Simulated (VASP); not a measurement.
# A VASP study of ZrO2 (r2SCAN): structure first, properties next

What structure does ZrO2 take at this level, and what are its properties? The steps: relaxing cell and atoms (r2SCAN), second relaxation, density, ELF and potential (r2SCAN), bands along the symmetry lines (r2SCAN), total and projected DOS (r2SCAN) and electric field gradients (r2SCAN). The start is a cell from a database of measured crystal structures.

Program: VASP 6.6.1. Level of theory: r2SCAN; plane waves and PAW (Zr_sv, O). Results are calculated unless marked as measured.

### 1. The starting structure

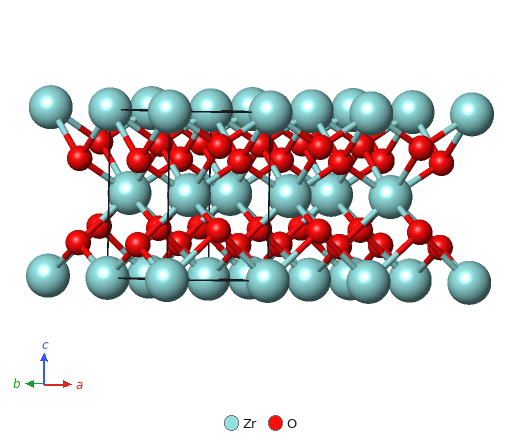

The cell as given, slightly off an axis (zirconium light teal, oxygen red). 3×2×1 cells are drawn. Some periodic images of atoms are drawn too.

As a file:

```xyz
6
Lattice="3.5961 0.0000 0.0000 0.0000 3.5961 0.0000 0.0000 0.0000 5.1770" Properties=species:S:1:pos:R:3 pbc="T T T"
Zr    0.0000    0.0000    0.0000
Zr    1.7980    1.7980    2.5885
O     0.0000    1.7980    1.0509
O     0.0000    1.7980    3.6394
O     1.7980    0.0000    1.5376
O     1.7980    0.0000    4.1261
```

### 2. Relaxing cell and atoms (r2SCAN)

Properties are meant for the cell that this level of theory prefers, so cell and atoms are relaxed first (ISIF = 3) until forces and stress are small; EDIFFG sets the threshold. r2SCAN adds the kinetic-energy density, costs more than a GGA and is run with LASPH.

INCAR reads:

```
SYSTEM = ZrO2
PREC = Accurate
ENCUT = 520
EDIFF = 1E-06
NELM = 100
ISMEAR = 0
SIGMA = 0.05
LREAL = .FALSE.
ALGO = Normal
METAGGA = R2SCAN
LASPH = .TRUE.
NBANDS = 30
LORBIT = 11
LWAVE = .FALSE.
LCHARG = .FALSE.
KPAR = 4
IBRION = 2
NSW = 60
ISIF = 3
EDIFFG = -0.01
```

POSCAR reads:

```
ZrO2
1.0
    3.5961000000      0.0000000000      0.0000000000
    0.0000000000      3.5961000000      0.0000000000
    0.0000000000      0.0000000000      5.1770000000
Zr O
2 4
Direct
    0.0000000000      0.0000000000      0.0000000000
    0.5000000000      0.5000000000      0.5000000000
    0.0000000000      0.5000000000      0.2030000000
    0.0000000000      0.5000000000      0.7030000000
    0.5000000000      0.0000000000      0.2970000000
    0.5000000000      0.0000000000      0.7970000000
```

KPOINTS reads:

```
Automatic mesh
0
Gamma
5 5 4
0 0 0
```

PAW data sets: Zr_sv and O (PBE family, release 64).

Command:

```bash
mpirun -np 4 vasp_std
```

The log of the run:

```text
[banner, memory and clock lines left out]
running    4 mpi-ranks, on    1 nodes
 distrk:  each k-point on    1 cores,    4 groups
 distr:  one band on    1 cores,    1 groups

 POSCAR found type information on POSCAR ZrO
 POSCAR found :  2 types and       6 ions
|                                                                             |
|               ----> ADVICE to this user running VASP <----                  |
|                                                                             |
|     You enforced a specific xc type in the INCAR file but a different       |
|     [... a line on the potential file left out ...]
|     I HOPE YOU KNOW WHAT YOU ARE DOING!                                     |
|                                                                             |

 LDA part: xc-table for (None), standard interpolation
 POSCAR, INCAR and KPOINTS ok, starting setup
 FFT: planning ... GRIDC
 FFT: planning ... GRID_SOFT
 FFT: planning ... GRID
 WAVECAR not read
 entering main loop
       N       E                     dE             d eps       ncg     rms          rms(c)
DAV:   1     0.404780296144E+03    0.40478E+03   -0.28026E+04  1080   0.167E+03
DAV:   2    -0.920826467102E+02   -0.49686E+03   -0.47905E+03  1422   0.452E+02
DAV:   3    -0.121484220602E+03   -0.29402E+02   -0.29273E+02  1594   0.104E+02
DAV:   4    -0.123511867937E+03   -0.20276E+01   -0.20245E+01  1692   0.209E+01
DAV:   5    -0.123548589470E+03   -0.36722E-01   -0.36719E-01  1386   0.253E+00    0.377E+01
DAV:   6    -0.913605078272E+02    0.32188E+02   -0.38142E+01  1320   0.467E+01    0.127E+01
DAV:   7    -0.918201732510E+02   -0.45967E+00   -0.39808E+00  1420   0.120E+01    0.567E+00
DAV:   8    -0.920389556403E+02   -0.21878E+00   -0.21684E+00  1230   0.870E+00    0.286E+00
DAV:   9    -0.918717930205E+02    0.16716E+00   -0.70775E-01  1542   0.477E+00    0.410E-01
DAV:  10    -0.918741266621E+02   -0.23336E-02   -0.50355E-02  1496   0.110E+00    0.280E-01
DAV:  11    -0.918748573524E+02   -0.73069E-03   -0.25884E-03  1400   0.427E-01    0.186E-01
DAV:  12    -0.918743787216E+02    0.47863E-03   -0.20943E-03  1250   0.243E-01    0.331E-02
DAV:  13    -0.918743685705E+02    0.10151E-04   -0.13115E-04  1402   0.648E-02    0.637E-03
DAV:  14    -0.918743699839E+02   -0.14133E-05   -0.51660E-06  1376   0.149E-02    0.679E-03
DAV:  15    -0.918743696061E+02    0.37775E-06   -0.25007E-06  1050   0.108E-02
   1 F= -.91874370E+02 E0= -.91874370E+02  d E =-.918744E+02
 curvature:   0.00 expect dE= 0.000E+00 dE for cont linesearch  0.000E+00
 trial: gam= 0.00000 g(F)=  0.332E-03 g(S)=  0.161E-01 ort = 0.000E+00 (trialstep = 0.100E+01)
 search vector abs. value=  0.165E-01
 bond charge predicted
       N       E                     dE             d eps       ncg     rms          rms(c)
DAV:   1    -0.919599003547E+02   -0.85530E-01   -0.36058E+00  1134   0.157E+01    0.338E+00
DAV:   2    -0.918918248447E+02    0.68076E-01   -0.32757E-01  1348   0.370E+00    0.138E+00
DAV:   3    -0.918716964324E+02    0.20128E-01   -0.44610E-02  1484   0.163E+00    0.281E-01
DAV:   4    -0.918713431322E+02    0.35330E-03   -0.10446E-02  1672   0.537E-01    0.242E-01
DAV:   5    -0.918718451043E+02   -0.50197E-03   -0.67209E-04  1488   0.124E-01    0.105E-01
DAV:   6    -0.918721074737E+02   -0.26237E-03   -0.97811E-04  1778   0.138E-01    0.186E-02
DAV:   7    -0.918721030790E+02    0.43947E-05   -0.29463E-05  1336   0.329E-02    0.991E-03
DAV:   8    -0.918721022266E+02    0.85244E-06   -0.72181E-06  1356   0.174E-02
   2 F= -.91872102E+02 E0= -.91872102E+02  d E =0.226738E-02
[... from here on, the cycles between the ionic steps are left out ...]
   3 F= -.91877936E+02 E0= -.91877936E+02  d E =-.356607E-02
   4 F= -.91879355E+02 E0= -.91879355E+02  d E =-.141982E-02
   5 F= -.91880367E+02 E0= -.91880367E+02  d E =-.243162E-02
   6 F= -.91880572E+02 E0= -.91880572E+02  d E =-.263650E-02
   7 F= -.91881455E+02 E0= -.91881455E+02  d E =-.883254E-03
   8 F= -.91882614E+02 E0= -.91882614E+02  d E =-.204213E-02
   9 F= -.91882607E+02 E0= -.91882607E+02  d E =-.203477E-02
  10 F= -.91883009E+02 E0= -.91883009E+02  d E =-.243655E-02
 curvature:  -2.04 expect dE=-0.815E-04 dE for cont linesearch -0.221E-07
 ZBRENT: interpolating
 opt :   1.6807  next Energy=   -91.883009 (dE=-0.244E-02)
 bond charge predicted
       N       E                     dE             d eps       ncg     rms          rms(c)
DAV:   1    -0.918830097130E+02   -0.12734E-05   -0.24067E-03  1080   0.302E-01    0.109E-02
DAV:   2    -0.918830093933E+02    0.31974E-06   -0.42476E-05  1328   0.396E-02    0.506E-03
DAV:   3    -0.918830089451E+02    0.44816E-06   -0.13539E-06   776   0.880E-03
  11 F= -.91883009E+02 E0= -.91883009E+02  d E =-.243677E-02
 curvature:  -2.21 expect dE=-0.633E-04 dE for cont linesearch -0.223E-05
 trial: gam=-0.05507 g(F)=  0.153E-05 g(S)=  0.271E-04 ort =-0.896E-04 (trialstep = 0.608E+00)
 search vector abs. value=  0.626E-04
 reached required accuracy - stopping structural energy minimisation
```

Wall time 4.4 min (4 MPI ranks of Intel Xeon Platinum 8259CL at 2.50GHz (Skylake/Cascade Lake), shared host); peak memory 0.74 GiB.

Lines that name or quote the potential files are left out of all logs, and their timing lines are given in words.

OUTCAR, selected parts (step 2):

```text
ion  position               nearest neighbor table
   1  0.000  0.000  0.000-   3 2.08   6 2.08   3 2.08   6 2.08   5 2.37   4 2.37   5 2.37   4 2.37
                             2 3.63   2 3.63   2 3.63   2 3.63   2 3.63   2 3.63   2 3.63   2 3.63
   2  0.500  0.500  0.500-   4 2.08   5 2.08   5 2.08   4 2.08   3 2.37   6 2.37   3 2.37   6 2.37
                             1 3.63   1 3.63   1 3.63   1 3.63   1 3.63   1 3.63   1 3.63   1 3.63
   3  0.000  0.500  0.203-   1 2.08   1 2.08   2 2.37   2 2.37
   4  0.000  0.500  0.703-   2 2.08   2 2.08   1 2.37   1 2.37
   5  0.500  0.000  0.297-   2 2.08   2 2.08   1 2.37   1 2.37
   6  0.500  0.000  0.797-   1 2.08   1 2.08   2 2.37   2 2.37

  LATTYP: Found a simple tetragonal cell.
 ALAT       =     3.5961000000
 C/A-ratio  =     1.4396151386

 Subroutine GETGRP returns: Found 16 space group operations
 (whereof  8 operations were pure point group operations)

The static configuration has the point symmetry D_2d.
 The point group associated with its full space group is D_4h.

 Found     18 irreducible k-points:

   k-points           NKPTS =     18   k-points in BZ     NKDIM =     18   number of bands    NBANDS=     30

   dimension x,y,z NGX =    28 NGY =   28 NGZ =   40
   dimension x,y,z NGXF=    56 NGYF=   56 NGZF=   80

   ENCUT  =  520.0 eV  38.22 Ry    6.18 a.u.   6.69  6.69  9.63*2*pi/ulx,y,z

   NELECT =      48.0000    total number of electrons

 k-points in reciprocal lattice and weights: Automatic mesh
   0.00000000  0.00000000  0.00000000       0.010
   0.20000000  0.00000000  0.00000000       0.040
   0.40000000  0.00000000  0.00000000       0.040
   0.20000000  0.20000000  0.00000000       0.040
   0.40000000  0.20000000  0.00000000       0.080
   0.40000000  0.40000000  0.00000000       0.040
   0.00000000  0.00000000  0.25000000       0.020
   0.20000000  0.00000000  0.25000000       0.080
   0.40000000  0.00000000  0.25000000       0.080
[...]
0.40000000  0.20000000  0.50000000       0.080
   0.40000000  0.40000000  0.50000000       0.040

 average (electrostatic) potential at core
       1 -81.5006       2 -81.5006       3 -70.6930       4 -70.6930       5 -70.6930
       6 -70.6930

 E-fermi :   6.1690

 k-point     1 :       0.0000    0.0000    0.0000
  band No.  band energies     occupation
    ...
     20       4.6286      2.00000
     21       5.2453      2.00000
     22       5.7926      2.00000
     23       5.8422      2.00000
     24       5.8422      2.00000
     25      10.5244      0.00000
     26      11.0205      0.00000
     27      11.7160      0.00000
     28      11.7752      0.00000
     29      13.1259      0.00000
    ...

 k-point     2 :       0.2000    0.0000    0.0000
  band No.  band energies     occupation
    ...
     20       4.4266      2.00000
     21       5.2055      2.00000
     22       5.2304      2.00000
     23       5.7045      2.00000
     24       5.8759      2.00000
     25      11.0830      0.00000
     26      11.1732      0.00000
     27      11.5077      0.00000
     28      11.7614      0.00000
     29      13.3704      0.00000
    ...

 k-point     3 :       0.4000    0.0000    0.0000
  band No.  band energies     occupation
    ...
     20       3.9353      2.00000
     21       4.2259      2.00000
     22       4.9211      2.00000
     23       5.7337      2.00000
     24       5.8955      2.00000
     25      10.9580      0.00000
     26      11.0121      0.00000
     27      11.7419      0.00000
     28      11.8571      0.00000
     29      12.9605      0.00000
    ...

  Total        0.0180771      0.0180771     -0.0521685      0.0000000      0.0000000      0.0000000
  in kB        0.4267019      0.4267019     -1.2314186      0.0000000      0.0000000      0.0000000
  external PRESSURE =      -0.1260049 kB  Pullay stress =       0.0000000 kB

  energy-cutoff  :      520.00
  volume of cell :       67.88
      direct lattice vectors                 reciprocal lattice vectors
     3.602958889  0.000000000 -0.000000000     0.277549656  0.000000000 -0.000000000
     0.000000000  3.602958889  0.000000000     0.000000000  0.277549656  0.000000000
     0.000000000  0.000000000  5.228715499     0.000000000  0.000000000  0.191251561

 POSITION                                       TOTAL-FORCE (eV/Angst)
 -----------------------------------------------------------------------------------
      0.00000      3.60296      0.00000         0.000000      0.000000      0.000000
      1.80148      1.80148      2.61436        -0.000000     -0.000000      0.000000
      0.00000      1.80148      1.03247         0.000000     -0.000000      0.002818
      0.00000      1.80148      3.64683         0.000000     -0.000000      0.002818
      1.80148      0.00000      1.58189        -0.000000      0.000000     -0.002818
      1.80148      0.00000      4.19625        -0.000000     -0.000000     -0.002818
 -----------------------------------------------------------------------------------
    total drift:                                0.000000      0.000000      0.000000

  FREE ENERGIE OF THE ION-ELECTRON SYSTEM (eV)
  ---------------------------------------------------
  free  energy   TOTEN  =       -91.8830089451 eV

  energy  without entropy=      -91.8830089451  energy(sigma->0) =      -91.88300895

 reached required accuracy - stopping structural energy minimisation

 total charge
# of ion       s       p       d       tot
------------------------------------------
    1        2.170   6.049   1.310   9.529
    2        2.170   6.049   1.310   9.529
    3        1.571   3.562   0.000   5.133
    4        1.571   3.562   0.000   5.133
    5        1.571   3.562   0.000   5.133
    6        1.571   3.562   0.000   5.133
--------------------------------------------------
tot         10.624  26.347   2.621  39.592

[... 3 further parts left out ...]
```

The gap is read on the k-mesh alone, so it is an upper bound where the band edges lie off the mesh. The PAW data sets were made with PBE, which is usual practice but a small mismatch for other functionals. The run keeps the 16 symmetry operations of its start, so it cannot find a distortion of lower symmetry.

Step by step:

| step | energy less that of the first step (eV) | largest force (eV/Å) | pressure (GPa) | volume (Å³) |
| --- | --- | --- | --- | --- |
| 1 | 0.0000 | 0.0415 | 1.90 | 66.95 |
| 2 | 0.0023 | 0.1350 | -2.73 | 68.24 |
| 3 | -0.0036 | 0.0827 | -0.16 | 67.51 |
| 4 | -0.0050 | 0.0786 | -0.09 | 67.55 |
| 5 | -0.0060 | 0.0594 | 0.23 | 67.65 |
| 6 | -0.0062 | 0.0645 | 0.14 | 67.62 |
| 7 | -0.0071 | 0.0499 | 0.11 | 67.67 |
| 8 | -0.0082 | 0.0262 | 0.04 | 67.77 |
| 9 | -0.0082 | 0.0280 | -0.08 | 67.97 |
| 10 | -0.0086 | 0.0001 | -0.03 | 67.87 |
| 11 | -0.0086 | 0.0028 | -0.01 | 67.88 |

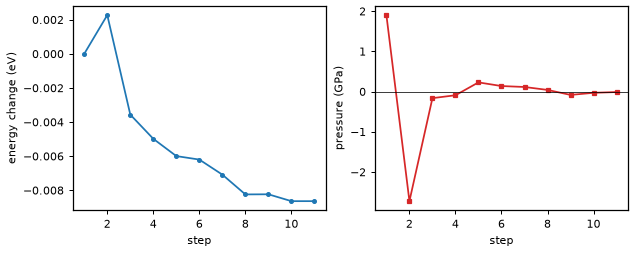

Energy and pressure along the relaxation.

| conventional cell, symmetrised | before | after | change |
| --- | --- | --- | --- |
| a (Å) | 3.596 | 3.603 | +0.2 % |
| b (Å) | 3.596 | 3.603 | +0.2 % |
| c (Å) | 5.177 | 5.229 | +1.0 % |
| volume (Å³/atom) | 11.16 | 11.31 | +1.4 % |

The atoms that moved most (Å, as changes of fractional coordinates times the final cell):

| atom | dx | dy | dz | length |
| --- | --- | --- | --- | --- |
| O5 | 0.000 | 0.000 | 0.029 | 0.029 |
| O3 | 0.000 | 0.000 | -0.029 | 0.029 |
| O6 | 0.000 | 0.000 | 0.029 | 0.029 |
| O4 | 0.000 | 0.000 | -0.029 | 0.029 |

The relaxed structure:

```xyz
6
Lattice="3.6030 0.0000 0.0000 0.0000 3.6030 0.0000 0.0000 0.0000 5.2287" Properties=species:S:1:pos:R:3 pbc="T T T"
Zr    0.0000    0.0000    0.0000
Zr    1.8015    1.8015    2.6144
O     0.0000    1.8015    1.0325
O     0.0000    1.8015    3.6468
O     1.8015    0.0000    1.5819
O     1.8015    0.0000    4.1962
```

A gap read on the k-mesh alone can miss the band edges.

Numbers from this step:

- electrons: 48
- bands: 30
- irreducible k-points: 18
- symmetry operations: 16
- free energy (TOTEN): -91.8830 eV
- Fermi energy: 6.169 eV
- pressure: -0.01260 GPa
- metallic: no
- valence top at k: 0.2, 0.2, 0
- conduction bottom at k: 0, 0, 0
- least direct gap at k: 0, 0, 0
- SCF cycles over all ionic steps: 77
- gap on the k-mesh: 4.584 eV
- least direct gap on the k-mesh: 4.682 eV

It ends with a largest force of 0.003 eV/Å and a pressure of -0.01 GPa. The volume lies +1.4 % from that of the database's start.

(Part 1 of 4 ends here.)

[Lines on the potential files, build, host, timing and source positions are cut from VASP's logs without a mark.]

[Logs are printed without paths, hosts, clocks, repeated set-up lines and the standing remarks that a program may print on its own settings, such as how far it seeks lower states.]

[Hosts, paths, dates, database ids (printed as entryN), source tags and the programs' standing remarks are cut or masked in the printed files.]

[A measured line is paired with the nearest computed mode of its activity, which favours agreement.]

[In band tables of VASP the shares of atoms and orbitals are scaled to a sum of 1 inside the atoms' spheres.]
